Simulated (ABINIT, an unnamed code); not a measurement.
# Excitons of LiF (P6_3mc): kernels and approximations, part 2 of 3

How far does the k mesh set the exciton binding of LiF (P6_3mc)?

ABINIT 10.8.3.22 (patched build) and the unnamed code; LDA and many-body steps on it, plane waves. Known limits of the many-body steps: not at the basis limit; coarse k mesh; bindings not settled in the k mesh.

So far. Step 5 (Excitons): The lowest state lies at 9.798 eV, 2.526 eV under the direct gap. Step 6 (Triplet (no exchange term)): The lowest triplet lies at 9.740 eV; without spin-orbit coupling triplets are dark, so no spectrum is read.

### Step 7. Beyond Tamm-Dancoff

Level of this step: Bethe-Salpeter equation on LDA with a scissors shift, plane waves, norm-conserving pseudopotentials (ABINIT).

run.abi

```
acell 3*1.0 Angstrom
rprim 
  3.060939817494 -0.000000000024 0.000000000000
  -1.530469908727 2.650851641417 0.000000000000
  0.000000000000 0.000000000000 4.807324570000
ntypat 2
znucl 3 9
natom 4
typat 1 1 2 2
xred 
  0.333333333333 0.666666666667 0.381154260000
  0.666666666667 0.333333333333 0.881154260000
  0.333333333333 0.666666666667 0.993843740000
  0.666666666667 0.333333333333 0.493843740000
pp_dirpath "pseudos"
pseudos "Li.upf, F.upf"
ecut 36
ngkpt 3 3 2
nshiftk 1
shiftk 0 0 0
kptopt 1
chksymbreak 0
istwfk *1
occopt 1
irdwfk 1
optdriver 99
bs_calctype 1
mbpt_sciss 4.695 eV
bs_loband 5
nband 12
bs_exchange_term 1
bs_coulomb_term 11
bs_coupling 1
bs_algorithm 1
bs_freq_mesh 0 16 0.1 eV
zcut 0.15 eV
ecuteps 3.6
ecutwfn 18
inclvkb 2
irdscr 1
indata_prefix "in"
outdata_prefix "out"
tmpdata_prefix "tmp"
```

Launch:

```bash
abinit run.abi > log
```

Numbers of over 12 decimals in the logs are rounded to 6 here.

Output:

```text
.Version 10.8.3.22 of ABINIT. v10.8.2 released Aug 2026.

 Symmetries : space group P6_3 m c (#186); Bravais hP (primitive hexag.)
[... echo of the input left out ...]
== DATASET  1 ==================================================================
-   mpi_nproc: 1, omp_nthreads: -1 (-1 if OMP is not activated)

--- !DatasetInfo
iteration_state: {dtset: 1, }
dimensions: {natom: 4, nkpt: 6, mband: 12, nsppol: 1, nspinor: 1, nspden: 1, mpw: 978, }
cutoff_energies: {ecut:  18.0, pawecutdg:  -1.0, }
electrons: {nelect:   2.00000000E+01, charge:   0.00000000E+00, occopt:   1.00000000E+00, tsmear:   1.00000000E-02, }

 Exciton: Calculation of dielectric properties by solving the Bethe-Salpeter equation
 in frequency domain and reciprocal space on a transitions basis set.
 Based on a program developed by L. Reining, V. Olevano, F. Sottile,
 S. Albrecht, and G. Onida. Incorporated in ABINIT by M. Giantomassi.

.Using double precision arithmetic ; gwpc =  8

[... cell and pseudopotentials left out ...]
--------------------------------------------------------------------------------

 ==== K-mesh for the wavefunctions ====
 Number of points in the irreducible wedge :     6
[... list of points left out ...]
 Together with 12 symmetry operations and time-reversal symmetry
 yields    18 points in the full Brillouin Zone.

 ==== Q-mesh for the screening function ====
 Number of points in the irreducible wedge :     6
[... list of points left out ...]
 Together with 12 symmetry operations and time-reversal symmetry
 yields    18 points in the full Brillouin Zone.

 vcoul_init : cutoff-mode = AUXILIARY_FUNCTION
 q-points for optical limit:   1
     1)      0.000010    0.000020    0.000030
 setmesh: FFT mesh size selected  =    18x   18x   30
[...]
q = (  0.000000  0.000000  1.445847) [r.l.u.]
 q = (  0.920606 -0.460303  0.000000) [r.l.u.]
 q = ( -0.000000  0.797268  0.000000) [r.l.u.]
 q = (  0.000000  0.000000  1.445847) [r.l.u.]
 Number of electrons calculated from density =   19.9578; Expected =   20.0000
 average of density, n =  0.075818
 r_s =    1.4657
 omega_plasma =   26.5609 [eV]

. Writing resonant excitonic Hamiltonian on file out_BSR; file size=   0.00 [Gb].
. Writing coupling excitonic Hamiltonian on file out_BSC; file size=   0.00 [Gb].
. Direct diagonalization of the full excitonic Hamiltonian, Matrix size= 432
. Using LAPACK sequential version to solve FHv = ev with H positive definite.
 First excitonic eigenvalue:    9.80 [eV].
 Last  excitonic eigenvalue:   17.84 [eV].

 GW  direct gap      12.32  0.00 [eV]
 EXC direct gap       9.80  0.00 [eV]
 EXC binding energy   2.53  0.00 [eV]

 Excitonic eigenvalues up to the GW energy gap [eV]
217 (  9.80  0.00)
218 (  9.92  0.00)
219 (  9.92  0.00)
[...]
235 ( 12.21  0.00)
236 ( 12.22  0.00)

 Macroscopic dielectric function:
 omega [eV] <KS_RPA_nlf>  <GW_RPA_nlf>  <BSE>
   0.0000   1.4287   0.0000   1.2978   0.0000   1.3930   0.0000
   0.1000   1.4287   0.0001   1.2979   0.0000   1.3930   0.0001
   0.2000   1.4288   0.0002   1.2979   0.0001   1.3931   0.0002
[...]
0.8000   1.4312   0.0010   1.2987   0.0003   1.3949   0.0007
   0.9000   1.4319   0.0011   1.2989   0.0003   1.3954   0.0008

 Writing KS-RPA macroscopic dielectric function without local fields to file: out_RPA_NLF_MDF
 Writing GW-RPA macroscopic dielectric function without local fields to file: out_GW_NLF_MDF
 Writing EXC Macroscopic dielectric function to file: out_EXC_MDF

== END DATASET(S) ==============================================================
================================================================================

 -outvars: echo values of variables after computation  --------
           etotal      0.0000000000E+00
            nband          12
             nkpt           6
          spgroup         186
 [... the other variables as echoed above ...]

 Calculation completed.
```

This step gave:

| Quantity | Value |
| --- | --- |
| direct gap of the transition levels | 12.32 eV |
| transitions in the window | 216 |
| lowest state | 9.8 eV |
| binding of the lowest state below the direct gap | 2.524 eV |
| Coulomb term of one mesh cell | 2.494 eV |

The binding is 1.0 times the screened Coulomb term of one mesh cell (2.49 eV), so it is not shown settled.

The lowest state lies at 9.800 eV, 2.524 eV under the direct gap.

### Step 8. RPA with local fields (no direct term)

run.abi, as its differences from that of step 7:

```diff
@@ -31,6 +31,6 @@
 bs_exchange_term 1
-bs_coulomb_term 11
-bs_coupling 1
-bs_algorithm 1
-bs_freq_mesh 0 16 0.1 eV
+bs_coulomb_term 0
+bs_coupling 0
+bs_algorithm 2
+bs_freq_mesh 0 18 0.1 eV
 zcut 0.15 eV
@@ -40,2 +40,4 @@
 irdscr 1
+bs_haydock_niter 300
+bs_haydock_tol -0.02 0
 indata_prefix "in"
```

Launch:

```bash
abinit run.abi > log
```

Output:

```text
.Version 10.8.3.22 of ABINIT. v10.8.2 released Aug 2026.

 Symmetries : space group P6_3 m c (#186); Bravais hP (primitive hexag.)
[... echo of the input left out ...]
== DATASET  1 ==================================================================
-   mpi_nproc: 1, omp_nthreads: -1 (-1 if OMP is not activated)

--- !DatasetInfo
iteration_state: {dtset: 1, }
dimensions: {natom: 4, nkpt: 6, mband: 12, nsppol: 1, nspinor: 1, nspden: 1, mpw: 978, }
cutoff_energies: {ecut:  18.0, pawecutdg:  -1.0, }
[...]
0.1000   1.4287   0.0001   1.2979   0.0000   1.2952   0.0000
   0.2000   1.4288   0.0002   1.2979   0.0001   1.2953   0.0001
[...]
0.8000   1.4312   0.0010   1.2987   0.0003   1.2960   0.0003
   0.9000   1.4319   0.0011   1.2989   0.0003   1.2962   0.0003

== END DATASET(S) ==============================================================
================================================================================

 -outvars: echo values of variables after computation  --------
           etotal      0.0000000000E+00
            nband          12
             nkpt           6
          spgroup         186
 [... the other variables as echoed above ...]

 Calculation completed.
```

Numbers from this step:

```yaml
direct_gap_of_the_transition_levels: 12.32 eV
transitions_in_the_window: 216
```

The ε₂ has structure finer than the step of the table below, so its rows give means over 1 eV, whole bins alone (the curve runs from 0 to 18 eV). Peaks (eV: height): BSE 12.5: 1.11, 14.8: 1.75, 15.8: 6.46; no electron-hole interaction 12.4: 1.15, 14.8: 1.87, 15.7: 5.74; Kohn-Sham, no shift 7.8: 1.16, 10.1: 1.90, 11.1: 5.81, 13.6: 1.62.

Mean over the three Cartesian directions of q; broadening 0.15 eV; transition window only. Limits: finite bands, cutoff and mesh; coarse k mesh. ε₂ against photon energy; means over each step:

| photon energy (eV) | BSE | no electron-hole interaction | Kohn-Sham, no shift |
| --- | --- | --- | --- |
| 1 | 3.7e-4 | 3.8e-4 | 0.00121 |
| 2 | 7.6e-4 | 7.9e-4 | 0.00258 |
| 3 | 0.00120 | 0.00123 | 0.00435 |
| 4 | 0.00170 | 0.00176 | 0.00695 |
| 5 | 0.00234 | 0.00240 | 0.0116 |
| 6 | 0.00314 | 0.00327 | 0.0229 |
| 7 | 0.00427 | 0.00442 | 0.126 |
| 8 | 0.00591 | 0.00615 | 0.533 |
| 9 | 0.00861 | 0.00900 | 0.226 |
| 10 | 0.0138 | 0.0146 | 1.26 |
| 11 | 0.0295 | 0.0317 | 2.84 |
| 12 | 0.364 | 0.404 | 0.544 |
| 13 | 0.272 | 0.278 | 0.446 |
| 14 | 0.438 | 0.525 | 1.03 |
| 15 | 1.29 | 1.51 | 0.123 |
| 16 | 2.68 | 2.45 | 0.0268 |
| 17 | 0.485 | 0.441 | 0.0141 |

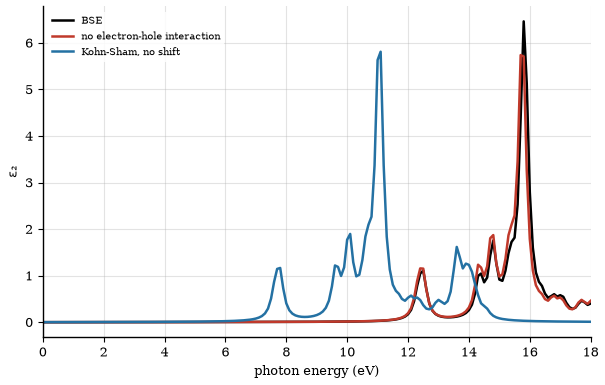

ε₂, plotted against photon energy.

### Step 9. Dielectric constant by perturbation theory

This step: unnamed code; DFT, LDA, linear response to an electric field, plane waves, PAW.

The response to a uniform field gives ε∞, a yardstick for the screening that GW builds on its mesh.

input.yaml

```yaml
crystal:
  lattice:
    - [3.0609398175, 0.0, 0.0]
    - [-1.5304699087, 2.6508516414, 0.0]
    - [0.0, 0.0, 4.80732457]
  atoms:
    - { symbol: Li, position: [0.3333333333, 0.6666666667, 0.38115426] }
    - { symbol: Li, position: [0.6666666667, 0.3333333333, 0.88115426] }
    - { symbol: F, position: [0.3333333333, 0.6666666667, 0.99384374] }
    - { symbol: F, position: [0.6666666667, 0.3333333333, 0.49384374] }
kpoints:
  mp_grid: { grid: [9, 9, 4] }
hamiltonian:
  xc: lda
scf:
  occupations: { method: fixed }
dielectric: {}
```

Launch:

```bash
dft run input.yaml --threads 1 --pin off --max-ram 1382MiB --backend cpu --events-out ev --progress --plain --runs-dir out
```

Output:

```text
Engine: dft, aarch64-unknown-linux-gnu
Pseudopotentials: kind: paw
Pseudopotential: Li, paw, valence charge 3, recommended cutoff 420 eV (normal), Li.paw
Pseudopotential: F, paw, valence charge 7, recommended cutoff 420 eV (normal), F.paw
Functional definition: SPW92
  exchange = slater_x
  correlation = pw_c
Crystal: 4 atoms, lattice volume = 39.007 Å³
[...]
site 1:
         0.97420   -0.00000    0.00000
        -0.00000    0.97420   -0.00000
[...]
site 2:
[...]
-0.00000    0.00000   -0.99215
    site 3:
        -0.97420    0.00000   -0.00000
         0.00000   -0.97420    0.00000
         0.00000   -0.00000   -0.99215
  Z* charge neutrality: 1.194e-5 e pre-enforcement
  k-mesh period / interband length: 19.2 Å / 0.78 Å = 24.62 at k = (0.0000, 0.0000, 0.0000), direct gap 7.604 eV — 14 or more, which is no proof of convergence
[key lines of the parts left out:]
SCF converged after 7 iterations
Free energy (F): -1997.189402 eV
Fermi energy:    -1.115779 eV
```

Wall time 21 s (1 thread); peak memory 0.4 GiB.

The field response gives a mean ε∞ of 1.92, which the model screening below takes as its input.

### Step 10. Model screening

This step: ABINIT 10.8.3.22 (patched build); Bethe-Salpeter equation on LDA with a scissors shift, plane waves, norm-conserving pseudopotentials.

run.abi, as its differences from that of step 8:

```diff
@@ -31,3 +31,3 @@
 bs_exchange_term 1
-bs_coulomb_term 0
+bs_coulomb_term 21
 bs_coupling 0
@@ -39,3 +39,4 @@
 inclvkb 2
-irdscr 1
+mdf_epsinf 1.92
+irdden 1
 bs_haydock_niter 300
```

Launch:

```bash
abinit run.abi > log
```

Output:

```text
.Version 10.8.3.22 of ABINIT. v10.8.2 released Aug 2026.

 Symmetries : space group P6_3 m c (#186); Bravais hP (primitive hexag.)
[... echo of the input left out ...]
== DATASET  1 ==================================================================
-   mpi_nproc: 1, omp_nthreads: -1 (-1 if OMP is not activated)

--- !DatasetInfo
iteration_state: {dtset: 1, }
dimensions: {natom: 4, nkpt: 6, mband: 12, nsppol: 1, nspinor: 1, nspden: 1, mpw: 978, }
cutoff_energies: {ecut:  18.0, pawecutdg:  -1.0, }
[...]
0.1000   1.4287   0.0001   1.2979   0.0000   1.3879   0.0001
   0.2000   1.4288   0.0002   1.2979   0.0001   1.3880   0.0002
[...]
0.8000   1.4312   0.0010   1.2987   0.0003   1.3898   0.0007
   0.9000   1.4319   0.0011   1.2989   0.0003   1.3903   0.0008

== END DATASET(S) ==============================================================
================================================================================

 -outvars: echo values of variables after computation  --------
           etotal      0.0000000000E+00
            nband          12
             nkpt           6
          spgroup         186
 [... the other variables as echoed above ...]

 Calculation completed.
```

This step gave:

```
direct gap of the transition levels : 12.32 eV
transitions in the window           : 216
Coulomb term of one mesh cell       : 2.395 eV
```

The ε₂ has structure finer than the step of the table below, so its rows give means over 1 eV, whole bins alone (the curve runs from 0 to 18 eV). Peaks (eV: height): BSE 10.0: 3.89, 11.9: 3.96, 12.6: 1.83, 13.4: 1.89, 16.0: 0.853; no electron-hole interaction 12.4: 1.15, 14.8: 1.87, 15.7: 5.74; Kohn-Sham, no shift 7.8: 1.16, 10.1: 1.90, 11.1: 5.81, 13.6: 1.62.

Mean over the three Cartesian directions of q; broadening 0.15 eV; transition window only. Limits: finite bands, cutoff and mesh; coarse k mesh; exciton not shown settled in the k mesh. ε₂ against photon energy; means over each step:

| photon energy (eV) | BSE | no electron-hole interaction | Kohn-Sham, no shift |
| --- | --- | --- | --- |
| 1 | 8.8e-4 | 3.8e-4 | 0.00121 |
| 2 | 0.00183 | 7.9e-4 | 0.00258 |
| 3 | 0.00302 | 0.00123 | 0.00435 |
| 4 | 0.00457 | 0.00176 | 0.00695 |
| 5 | 0.00684 | 0.00240 | 0.0116 |
| 6 | 0.0106 | 0.00327 | 0.0229 |
| 7 | 0.0179 | 0.00442 | 0.126 |
| 8 | 0.0368 | 0.00615 | 0.533 |
| 9 | 0.149 | 0.00900 | 0.226 |
| 10 | 1.72 | 0.0146 | 1.26 |
| 11 | 0.340 | 0.0317 | 2.84 |
| 12 | 1.91 | 0.404 | 0.544 |
| 13 | 1.29 | 0.278 | 0.446 |
| 14 | 0.622 | 0.525 | 1.03 |
| 15 | 0.319 | 1.51 | 0.123 |
| 16 | 0.591 | 2.45 | 0.0268 |
| 17 | 0.170 | 0.441 | 0.0141 |

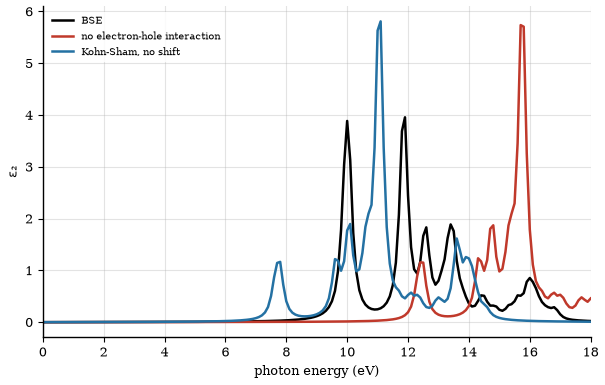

ε₂ against photon energy.

### Step 11. Empty states on the mesh, 3×3×4 mesh, 26 bands

This step: DFT, LDA, plane waves, norm-conserving pseudopotentials.

run.abi

```
acell 3*1.0 Angstrom
rprim 
  3.060939817494 -0.000000000024 0.000000000000
  -1.530469908727 2.650851641417 0.000000000000
  0.000000000000 0.000000000000 4.807324570000
ntypat 2
znucl 3 9
natom 4
typat 1 1 2 2
xred 
  0.333333333333 0.666666666667 0.381154260000
  0.666666666667 0.333333333333 0.881154260000
  0.333333333333 0.666666666667 0.993843740000
  0.666666666667 0.333333333333 0.493843740000
pp_dirpath "pseudos"
pseudos "Li.upf, F.upf"
ecut 36
ngkpt 3 3 4
nshiftk 1
shiftk 0.11 0.21 0.31
kptopt 3
chksymbreak 0
iscf -2
irdden 1
istwfk *1
nband 26
nbdbuf 4
tolwfr 1e-09
nstep 60
prtvol 0
indata_prefix "in"
outdata_prefix "out"
tmpdata_prefix "tmp"
```

Launch:

```bash
abinit run.abi > log
```

Output:

```text
.Version 10.8.3.22 of ABINIT. v10.8.2 released Aug 2026.

 Symmetries : space group P6_3 m c (#186); Bravais hP (primitive hexag.)
[... echo of the input left out ...]
== DATASET  1 ==================================================================
-   mpi_nproc: 1, omp_nthreads: -1 (-1 if OMP is not activated)

--- !DatasetInfo
iteration_state: {dtset: 1, }
dimensions: {natom: 4, nkpt: 36, mband: 26, nsppol: 1, nspinor: 1, nspden: 1, mpw: 2731, }
cutoff_energies: {ecut:  36.0, pawecutdg:  -1.0, }
[...]
-0.10762   -0.10300    0.18864    0.33376    0.45582    0.55741    0.57297    0.61483
   0.61551    0.63230    0.72742    0.76621    0.83804    0.87358    0.93522    0.97987
   1.01717    1.05214
 prteigrs : prtvol=0 or 1, do not print more k-points.

== END DATASET(S) ==============================================================
================================================================================

 -outvars: echo values of variables after computation  --------
            nband          26
             nkpt          36
          spgroup         186
 [... the other variables as echoed above ...]

 Calculation completed.
```

This step gave:

| Item | Value |
| --- | --- |
| gap | 7.936 eV |
| k of the valence top | 0.0367, 0.07, 0.0775 |
| k of the conduction bottom | 0.0367, 0.07, 0.0775 |
| least direct gap | 7.936 eV |
| k points computed | 36 |
| lowest point of the top converged band, above the valence top | 26.57 eV |

On this mesh the gap is 7.936 eV.

### Step 12. Denser, shifted k mesh (3×3×4)

This step: Bethe-Salpeter equation on LDA with a scissors shift, plane waves, norm-conserving pseudopotentials.

run.abi, as its differences from that of step 11:

```diff
@@ -22,10 +22,23 @@
 chksymbreak 0
-iscf -2
+istwfk *1
+occopt 1
+irdwfk 1
+optdriver 99
+bs_calctype 1
+mbpt_sciss 4.695 eV
+bs_loband 5
+nband 12
+bs_exchange_term 1
+bs_coulomb_term 21
+bs_coupling 0
+bs_algorithm 2
+bs_freq_mesh 0 19 0.1 eV
+zcut 0.15 eV
+ecuteps 3
+ecutwfn 18
+inclvkb 2
+mdf_epsinf 1.92
 irdden 1
-istwfk *1
-nband 26
-nbdbuf 4
-tolwfr 1e-09
-nstep 60
-prtvol 0
+bs_haydock_niter 300
+bs_haydock_tol -0.02 0
 indata_prefix "in"
```

Launch:

```bash
abinit run.abi > log
```

Output:

```text
.Version 10.8.3.22 of ABINIT. v10.8.2 released Aug 2026.

 Symmetries : space group P6_3 m c (#186); Bravais hP (primitive hexag.)
[... echo of the input left out ...]
== DATASET  1 ==================================================================
-   mpi_nproc: 1, omp_nthreads: -1 (-1 if OMP is not activated)

--- !DatasetInfo
iteration_state: {dtset: 1, }
dimensions: {natom: 4, nkpt: 36, mband: 12, nsppol: 1, nspinor: 1, nspden: 1, mpw: 980, }
cutoff_energies: {ecut:  18.0, pawecutdg:  -1.0, }
[...]
0.1000   1.4329   0.0001   1.3022   0.0000   1.3908   0.0001
   0.2000   1.4330   0.0002   1.3022   0.0001   1.3909   0.0002
[...]
0.8000   1.4353   0.0009   1.3030   0.0003   1.3926   0.0007
   0.9000   1.4360   0.0010   1.3032   0.0003   1.3930   0.0008

== END DATASET(S) ==============================================================
================================================================================

 -outvars: echo values of variables after computation  --------
           etotal      0.0000000000E+00
            nband          12
             nkpt          36
          spgroup         186
 [... the other variables as echoed above ...]

 Calculation completed.
```

This step gave:

- direct gap of the transition levels: 12.63 eV
- transitions in the window: 432
- Coulomb term of one mesh cell: 1.901 eV

### Step 13. Empty states on the mesh, 6×6×4 mesh, 26 bands

This step: DFT, LDA, plane waves, norm-conserving pseudopotentials.

run.abi, as its differences from that of step 12:

```diff
@@ -17,3 +17,3 @@
 ecut 36
-ngkpt 3 3 4
+ngkpt 6 6 4
 nshiftk 1
@@ -22,23 +22,10 @@
 chksymbreak 0
+iscf -2
+irdden 1
 istwfk *1
-occopt 1
-irdwfk 1
-optdriver 99
-bs_calctype 1
-mbpt_sciss 4.695 eV
-bs_loband 5
-nband 12
-bs_exchange_term 1
-bs_coulomb_term 21
-bs_coupling 0
-bs_algorithm 2
-bs_freq_mesh 0 19 0.1 eV
-zcut 0.15 eV
-ecuteps 3
-ecutwfn 18
-inclvkb 2
-mdf_epsinf 1.92
-irdden 1
-bs_haydock_niter 300
-bs_haydock_tol -0.02 0
+nband 26
+nbdbuf 4
+tolwfr 1e-09
+nstep 60
+prtvol 0
 indata_prefix "in"
```

Launch:

```bash
abinit run.abi > log
```

Output:

```text
.Version 10.8.3.22 of ABINIT. v10.8.2 released Aug 2026.

 Symmetries : space group P6_3 m c (#186); Bravais hP (primitive hexag.)
[... echo of the input left out ...]
== DATASET  1 ==================================================================
-   mpi_nproc: 1, omp_nthreads: -1 (-1 if OMP is not activated)

--- !DatasetInfo
iteration_state: {dtset: 1, }
dimensions: {natom: 4, nkpt: 144, mband: 26, nsppol: 1, nspinor: 1, nspden: 1, mpw: 2732, }
cutoff_energies: {ecut:  36.0, pawecutdg:  -1.0, }
[...]
-0.10704   -0.10256    0.18292    0.33071    0.45832    0.56821    0.57243    0.61208
   0.61214    0.63143    0.75210    0.78658    0.81610    0.87597    0.90542    0.95184
   1.02870    1.04792
 prteigrs : prtvol=0 or 1, do not print more k-points.

== END DATASET(S) ==============================================================
================================================================================

 -outvars: echo values of variables after computation  --------
            nband          26
             nkpt         144
          spgroup         186
 [... the other variables as echoed above ...]

 Calculation completed.
```

Numbers from this step:

```yaml
gap: 7.768 eV
k_of_the_valence_top: 0.0183, 0.035, 0.0775
k_of_the_conduction_bottom: 0.0183, 0.035, 0.0775
least_direct_gap: 7.768 eV
k_points_computed: 144
lowest_point_of_the_top_converged_band_above_the_valence_top: 26.63 eV
```

On this mesh the gap is 7.768 eV.

(Part 2 of 3 ends here.)

[Paths, hosts, dates, memory and timing lines, banners, echoed tables and standing remarks are left out of the program output.]

[Logs are printed without paths, hosts, clocks, repeated set-up lines and the standing remarks that a program may print on its own settings, such as how far it seeks lower states.]

[Runs of the session that timed out or met a known fault of the program may be left out.]

[Hosts, paths, dates, database ids (printed as entryN), source tags and the programs' standing remarks are cut or masked in the printed files.]

[G0W0 gaps are taken among the corrected bands and points alone; a level outside them can change the order at an edge.]

[Where the unnamed code stands beside ABINIT at settings called matched, ABINIT's density can come from a denser mesh and the files from another edition; pairs whose starting gaps differed by over 0.03 eV were left out, so agreement reads better than it is.]
